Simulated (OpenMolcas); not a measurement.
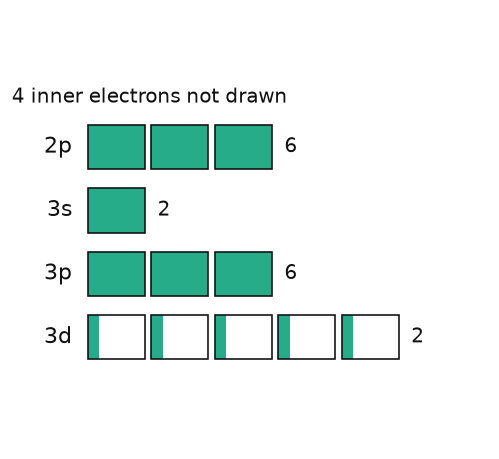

The outer shells of the leading configuration of the lowest level: a box for each of the 2l + 1 orbitals, shaded by the share of the shell that is filled, with the electron count at the right.

**V³⁺: multiconfigurational calculation**

V³⁺, among 4 point charges of −1 e at 1.97 Å, tetrahedron (Td), whose field is part of the energies. Computed at this level: state-averaged CASSCF, active space 2 electrons in the shell 3d, basis ANO-RCC-VDZP, DKH2 scalar Hamiltonian, spin-orbit coupling by RASSI with atomic mean-field integrals (OpenMolcas).

Input file:
```
&GATEWAY
Coord
1

V 0.0 0.0 0.0
Basis=ANO-RCC-VDZP
Group=NoSym
NoMove
AngMom=0.0 0.0 0.0
AMFI
XField
4 Angstrom 0
1.137380 1.137380 1.137380 -1.000000
1.137380 -1.137380 -1.137380 -1.000000
-1.137380 1.137380 -1.137380 -1.000000
-1.137380 -1.137380 1.137380 -1.000000
&SEWARD
&RASSCF
FileOrb=start.orb
Symmetry=1
Spin=3
nActEl=2 0 0
Inactive=9
Ras2=5
CIRoot=10 10 1
SDav=10
CIMx=300
Iter=120 100
PrWF=0.3
OrbListing=Nothing
MaxOrb=0
>>> COPY $Project.JobIph JOB001
&RASSCF
FileOrb=start.orb
Symmetry=1
Spin=1
nActEl=2 0 0
Inactive=9
Ras2=5
CIRoot=15 15 1
SDav=15
CIMx=300
Iter=120 100
PrWF=0.3
OrbListing=Nothing
MaxOrb=0
>>> COPY $Project.JobIph JOB002
&RASSI
NrOfJobIphs=2 10 15
1 2 3 4 5 6 7 8 9 10
1 2 3 4 5 6 7 8 9 10 11 12 13 14 15
IphNames
JOB001
JOB002
EJob
SpinOrbit
DIPRint=1.0
SOCoupling=1000.0
Subsets=2
Property=9
'ANGMOM' 1 'ANGMOM' 2 'ANGMOM' 3 'MLTPL  1' 1 'MLTPL  1' 2 'MLTPL  1' 3
'AMFI' 1 'AMFI' 2 'AMFI' 3
SOProperty=3
'ANGMOM' 1 'ANGMOM' 2 'ANGMOM' 3
```

The file start.orb holds starting orbitals from an earlier step. A driver script formed the levels outside the program, from RASSI's spin-orbit matrix and the active-space energies, averaged over the components of each term or state.

Run as:
```bash
OMP_NUM_THREADS=1 MOLCAS_MEM=1689 MOLCAS_PROJECT=a pymolcas a.inp > a.log  # once for each step of the input, in one work folder
```

Output (extracts):
```
--- SEWARD ---
Basis set label: V.ANO-RCC...5S4P2D1F.

      Electronic valence basis set:
      ------------------
      Associated Effective Charge  23.000000 au
      Associated Actual Charge     23.000000 au
      Nuclear Model: Point charge

      Shell  nPrim  nBasis  Cartesian Spherical Contaminant
         s      21       5        X
         p      15       4        X
         d      10       2                 X
         f       6       1                 X
                  Relativistic Douglas-Kroll-Hess integrals:
                    - DKH order of Hamiltonian: 2
                    - DKH order of Properties : 0
                  Atomic mean-field integrals
--- RASSCF ---
Wave function specifications:
      -----------------------------

      Number of closed shell electrons          18
      Number of electrons in active shells       2
      Max number of holes in RAS1 space          0
      Max nr of electrons in RAS3 space          0
      Number of inactive orbitals                9
      Number of active orbitals                  5
      Number of secondary orbitals              20
      Spin quantum number                      1.0
      State symmetry                             1
Orbital specifications:
      -----------------------

      Symmetry species                           1
                                                 a
      Frozen orbitals                            0
      Inactive orbitals                          9
      Active orbitals                            5
      RAS1 orbitals                              0
      RAS2 orbitals                              5
      RAS3 orbitals                              0
      Secondary orbitals                        20
      Deleted orbitals                           0
      Number of basis functions                 34
      Number of CSFs                            10
      Number of root(s) required                10
      Iter CI   SX   CI       RASSCF       Energy    max ROT     max BLB   max BLB  Level Ln srch  Step   QN
          iter iter root      energy       change     param      element    value   shift minimum  type update
 Nr of preliminary CI iterations:   1
        1   1    7    0  -949.41090308    0.00E+00  -2.35E-01*   7  20 1 -3.25E-01*  0.15   0.00    SX    NO
        2   1    6    0  -949.57535578   -1.64E-01* -2.22E-02    9  22 1  1.18E-01*  0.34   0.00    SX    NO
        3   1    5    0  -949.58120355   -5.85E-03*  1.04E-02    5  22 1  9.64E-03*  0.30   0.00    SX    NO
        4   1    5    0  -949.58142607   -2.23E-04* -1.05E-03    9  22 1  4.67E-03*  0.31   0.00    SX    NO
        5   1    5    0  -949.58143636   -1.03E-05* -3.81E-04    9  22 1 -4.47E-04*  0.31   0.87    QN   YES
        6   1    4    0  -949.58143688   -5.20E-07*  5.20E-05    9  10 1  1.15E-04*  0.31   1.12    QN   YES
        7   1    4    0  -949.58143690   -1.96E-08* -1.23E-05    9  10 1  3.36E-05   0.31   1.21    QN   YES
        8   1    3    0  -949.58143690   -1.48E-09  -3.67E-06    9  10 1  4.26E-06   0.31   1.15    QN   YES
      Convergence after  8 iterations
        9   1    3    0  -949.58143690   -6.22E-11  -3.67E-06    8  21 1 -5.43E-07   0.31   1.15    QN   YES
      Natural orbitals and occupation numbers for root  1
      sym 1:   0.000000  -0.000000   1.000000   0.000000   1.000000
      Natural orbitals and occupation numbers for root  2
      sym 1:   0.990884   0.000000   0.990884   0.009116   0.009116
      Natural orbitals and occupation numbers for root  3
      sym 1:  -0.000000   0.999810   0.000190   0.000190   0.999810
::    RASSCF root number  1 Total energy:   -949.61067001
::    RASSCF root number  2 Total energy:   -949.60492999
::    RASSCF root number  3 Total energy:   -949.60492999
::    RASSCF root number  4 Total energy:   -949.60492999
::    RASSCF root number  5 Total energy:   -949.60039639
::    RASSCF root number  6 Total energy:   -949.60039639
::    RASSCF root number  7 Total energy:   -949.60039639
::    RASSCF root number  8 Total energy:   -949.52923995
::    RASSCF root number  9 Total energy:   -949.52923995
::    RASSCF root number 10 Total energy:   -949.52923995
--- RASSCF ---
Wave function specifications:
      -----------------------------

      Number of closed shell electrons          18
      Number of electrons in active shells       2
      Max number of holes in RAS1 space          0
      Max nr of electrons in RAS3 space          0
      Number of inactive orbitals                9
      Number of active orbitals                  5
      Number of secondary orbitals              20
      Spin quantum number                      0.0
      State symmetry                             1
Orbital specifications:
      -----------------------

      Symmetry species                           1
                                                 a
      Frozen orbitals                            0
      Inactive orbitals                          9
      Active orbitals                            5
      RAS1 orbitals                              0
      RAS2 orbitals                              5
      RAS3 orbitals                              0
      Secondary orbitals                        20
      Deleted orbitals                           0
      Number of basis functions                 34
      Number of CSFs                            15
      Number of root(s) required                15
      Iter CI   SX   CI       RASSCF       Energy    max ROT     max BLB   max BLB  Level Ln srch  Step   QN
          iter iter root      energy       change     param      element    value   shift minimum  type update
 Nr of preliminary CI iterations:   1
        1   1    5    0  -949.50905594    0.00E+00  -1.60E-02   10  23 1 -6.89E-03*  0.31   0.00    SX    NO
        2   1    5    0  -949.50966738   -6.11E-04*  9.04E-04    7  20 1 -7.42E-03*  0.30   0.00    SX    NO
        3   1    5    0  -949.50969284   -2.55E-05*  6.80E-04    3  20 1 -5.54E-04*  0.30   0.00    SX    NO
        4   1    4    0  -949.50969398   -1.15E-06*  3.85E-05    7  20 1 -3.17E-04*  0.30   0.00    SX    NO
        5   1    4    0  -949.50969404   -5.28E-08*  2.98E-05    3  20 1 -2.53E-05   0.30   0.99    QN   YES
        6   1    3    0  -949.50969404   -2.65E-09   1.92E-06    8  10 1 -3.22E-06   0.30   1.08    QN   YES
      Convergence after  6 iterations
        7   1    3    0  -949.50969404   -2.34E-11   1.92E-06    8  10 1 -1.01E-06   0.30   1.08    QN   YES
      Natural orbitals and occupation numbers for root  1
      sym 1:   0.724874   0.724874   0.059996   0.362630   0.127626
      Natural orbitals and occupation numbers for root  2
      sym 1:   0.724874   0.724874   0.239209   0.004204   0.306839
      Natural orbitals and occupation numbers for root  3
      sym 1:   0.633549   0.001538   0.611336   0.392215   0.361363
::    RASSCF root number  1 Total energy:   -949.54494117
::    RASSCF root number  2 Total energy:   -949.54494117
::    RASSCF root number  3 Total energy:   -949.54064521
::    RASSCF root number  4 Total energy:   -949.54064521
::    RASSCF root number  5 Total energy:   -949.54064521
::    RASSCF root number  6 Total energy:   -949.51042190
::    RASSCF root number  7 Total energy:   -949.50892537
::    RASSCF root number  8 Total energy:   -949.50892537
::    RASSCF root number  9 Total energy:   -949.50892537
::    RASSCF root number 10 Total energy:   -949.50705517
::    RASSCF root number 11 Total energy:   -949.50705517
::    RASSCF root number 12 Total energy:   -949.50502270
::    RASSCF root number 13 Total energy:   -949.50502270
::    RASSCF root number 14 Total energy:   -949.50502270
::    RASSCF root number 15 Total energy:   -949.36721615
--- RASSI ---
SPIN-FREE ENERGIES:
  (Shifted by EMIN (a.u.) =       -949.6106700132)

 SF State       Relative EMIN(au)   Rel lowest level(eV)    D:o, cm**(-1)      L_eff

     1             0.0000000000        0.0000000000              0.0000         3.0
     2             0.0057400182        0.1561938522           1259.7884         3.0
     3             0.0057400182        0.1561938522           1259.7884         3.0
     4             0.0057400182        0.1561938522           1259.7884         3.0
     5             0.0102736188        0.2795594089           2254.7987         3.0
     6             0.0102736188        0.2795594089           2254.7987         3.0
     7             0.0102736188        0.2795594089           2254.7987         3.0
    11             0.0657288444        1.7885729717          14425.8139         2.1
    12             0.0657288444        1.7885729717          14425.8139         2.1
    13             0.0700247991        1.9054718539          15368.6670         2.0
    14             0.0700247991        1.9054718539          15368.6670         2.0
    15             0.0700247991        1.9054718539          15368.6670         2.0
    10             0.0814300614        2.2158248537          17871.8327         1.0
     8             0.0814300614        2.2158248537          17871.8327         1.0
     9             0.0814300614        2.2158248537          17871.8327         1.0
    16             0.1002481124        2.7278901058          22001.9175         4.0
    17             0.1017446382        2.7686126487          22330.3670         4.0
    18             0.1017446382        2.7686126487          22330.3670         4.0
    19             0.1017446382        2.7686126487          22330.3670         4.0
    20             0.1036148452        2.8195035736          22740.8300         4.0
    21             0.1036148452        2.8195035736          22740.8300         4.0
    22             0.1056473128        2.8748098346          23186.9050         4.0
    23             0.1056473128        2.8748098346          23186.9050         4.0
    24             0.1056473128        2.8748098346          23186.9050         4.0
    25             0.2434538599        6.6247170141          53431.9461         0.0
     Dipole printing threshold changed to   1.00000000E+00

++ Dipole transition strengths (spin-free states):
   -----------------------------------------------
     for osc. strength at least  1.00000000E+00

  ( Max oscillator strength is only    6.1503505810687280E-006 )
--
Eigenvalues of complex Hamiltonian:
   -----------------------------------
  (Shifted by EMIN (a.u.) =       -949.6106700132)

 SO State       Relative EMIN(au)   Rel lowest level(eV)    D:o, cm**(-1)     J-value

     1            -0.0003525910        0.0000000000              0.0000         2.3
     2            -0.0003525910        0.0000000000              0.0000         2.3
     3            -0.0003525910        0.0000000000              0.0000         2.3
     4             0.0052484204        0.1524112845           1229.2799         2.4
     5             0.0053077129        0.1540247181           1242.2931         2.2
     6             0.0053077129        0.1540247181           1242.2931         2.0
     7             0.0055888956        0.1616760881           1304.0056         2.5
     8             0.0055888956        0.1616760881           1304.0056         2.5
     9             0.0055888956        0.1616760881           1304.0056         2.7
    10             0.0058096555        0.1676832714           1352.4568         2.7
    11             0.0058096555        0.1676832714           1352.4568         2.5
    12             0.0058096555        0.1676832714           1352.4568         2.5
    13             0.0097531359        0.2749908400           2217.9507         2.4
    14             0.0097531359        0.2749908400           2217.9507         2.4
    15             0.0097531359        0.2749908400           2217.9507         2.5
    16             0.0101659191        0.2862232409           2308.5461         2.6
    17             0.0101659191        0.2862232409           2308.5461         3.0
    18             0.0111753312        0.3136907439           2530.0865         3.5
    19             0.0111753312        0.3136907439           2530.0865         3.5
    20             0.0111753312        0.3136907439           2530.0865         2.0
    21             0.0117345756        0.3289085612           2652.8265         3.2
    22             0.0656554356        1.7961699081          14487.0873         1.7
    23             0.0656554356        1.7961699081          14487.0873         1.5
    24             0.0698879476        1.9113424266          15416.0163         1.8
    25             0.0698879476        1.9113424266          15416.0163         1.7
    26             0.0698879476        1.9113424266          15416.0163         1.1
    27             0.0804149856        2.1977977249          17726.4341         0.0
    28             0.0809399742        2.2120833920          17841.6558         0.7
    29             0.0809399742        2.2120833920          17841.6558         0.6
    30             0.0809399742        2.2120833920          17841.6558         1.0
    31             0.0820310466        2.2417729842          18081.1185         2.0
    32             0.0820310466        2.2417729842          18081.1185         1.0
    33             0.0820894035        2.2433609570          18093.9264         1.8
    34             0.0820894035        2.2433609570          18093.9264         1.8
    35             0.0820894035        2.2433609570          18093.9264         1.1
    36             0.1002591101        2.7377838597          22081.7160         3.2
    37             0.1017549736        2.7784883788          22410.0201         3.0
    38             0.1017549736        2.7784883788          22410.0201         3.0
    39             0.1017549736        2.7784883788          22410.0201         3.5
    40             0.1036272738        2.8294362636          22820.9425         3.2
    41             0.1036272738        2.8294362636          22820.9425         3.1
Weights of the five most important spin-orbit-free states for each spin-orbit state.

 SO State  Total energy (au)           Spin-free states, spin, and weights
 -------------------------------------------------------------------------------------------------------
    1        -0.000353       1 1.0  0.9432    2 1.0  0.0270    3 1.0  0.0164    4 1.0  0.0126    7 1.0  0.0003
    2        -0.000353       1 1.0  0.9432    4 1.0  0.0250    3 1.0  0.0180    2 1.0  0.0130    6 1.0  0.0003
    3        -0.000353       1 1.0  0.9432    3 1.0  0.0216    4 1.0  0.0184    2 1.0  0.0160    6 1.0  0.0002
    4         0.005248       3 1.0  0.3333    2 1.0  0.3333    4 1.0  0.3333    7 1.0  0.0000    5 1.0  0.0000
    5         0.005308       4 1.0  0.5705    2 1.0  0.1492    3 1.0  0.1445    5 1.0  0.0666    7 1.0  0.0664
    6         0.005308       3 1.0  0.4317    2 1.0  0.4270    6 1.0  0.0879    7 1.0  0.0237    5 1.0  0.0235
    7         0.005589       2 1.0  0.4456    4 1.0  0.4455    1 1.0  0.0557    6 1.0  0.0261    7 1.0  0.0257
    8         0.005589       3 1.0  0.4455    2 1.0  0.4441    1 1.0  0.0557    7 1.0  0.0263    5 1.0  0.0261
    9         0.005589       3 1.0  0.4456    4 1.0  0.4441    1 1.0  0.0557    6 1.0  0.0263    5 1.0  0.0257
   10         0.005810       3 1.0  0.4839    4 1.0  0.4825    6 1.0  0.0160    5 1.0  0.0157    2 1.0  0.0015
   11         0.005810       2 1.0  0.4839    4 1.0  0.4812    6 1.0  0.0157    7 1.0  0.0157    3 1.0  0.0028
   12         0.005810       2 1.0  0.4825    3 1.0  0.4812    7 1.0  0.0160    5 1.0  0.0158    4 1.0  0.0042
```

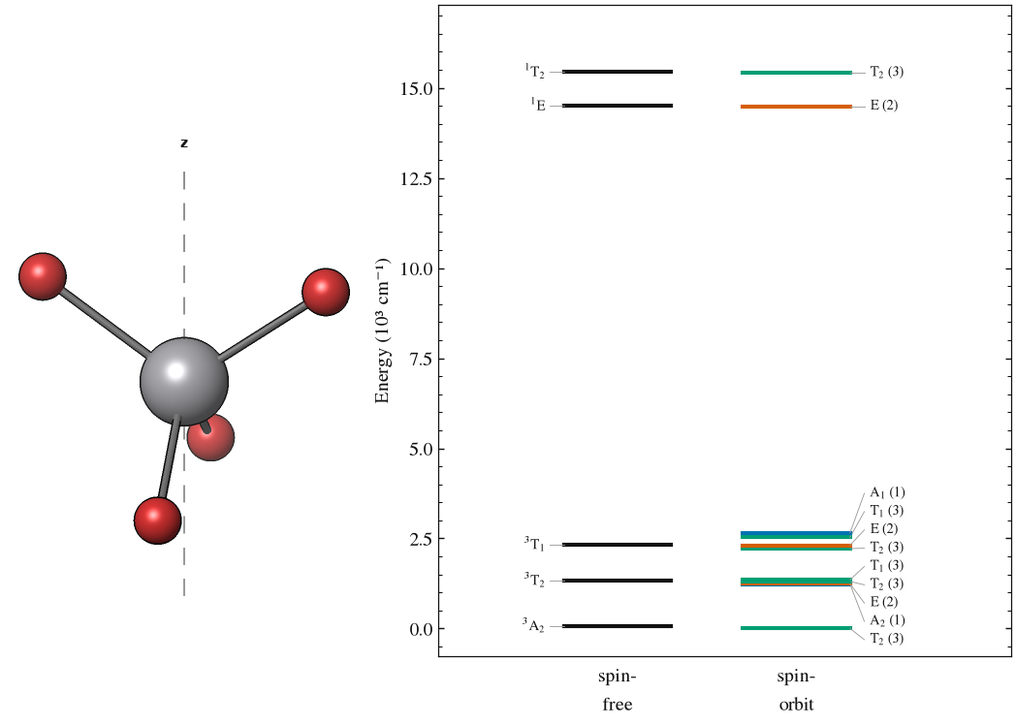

V³⁺ (3d²) among 4 point charges of −1 e at 1.97 Å, arranged as: tetrahedron (Td), with its levels. Labels give the representation in O, Td, D4 or D3 as the site allows (double group for half-integer spin) where it could be assigned and, in brackets, the degeneracy; spin-free states, where drawn, share the zero of the spin-orbit levels. The ground level is T₂, 3-fold degenerate, 100 % from states of spin multiplicity 3. The next level lies at 1,230 cm⁻¹ (A₂). The lowest spin-free state is ³A₂, from the free-ion F term; of the same spin there follow at 1,260 cm⁻¹ (³T₂) and 2,250 cm⁻¹ (³T₁) above it. A ligand-field fit to the spin-free states gives |10Dq| = 1,290 cm⁻¹, B = 1,090 and C = 4,040 cm⁻¹ (rms misfit 40 cm⁻¹).

Key numbers:

- outcome: converged
- energy of the lowest spin-free term: −949.61067 hartree
- energy of the lowest spin-orbit level: −949.61102 hartree
- largest spread among components of a term: 0.0 cm⁻¹
- hardware: 1 thread of Arm Neoverse N1, 24 GiB of memory available, shared host
- wall time: 7.5 s

Notes:

Without dynamic correlation the splittings between terms come out too large, often by 20 to 50 %. Caveats: point charges lack covalency, field too small at true ligand charges.
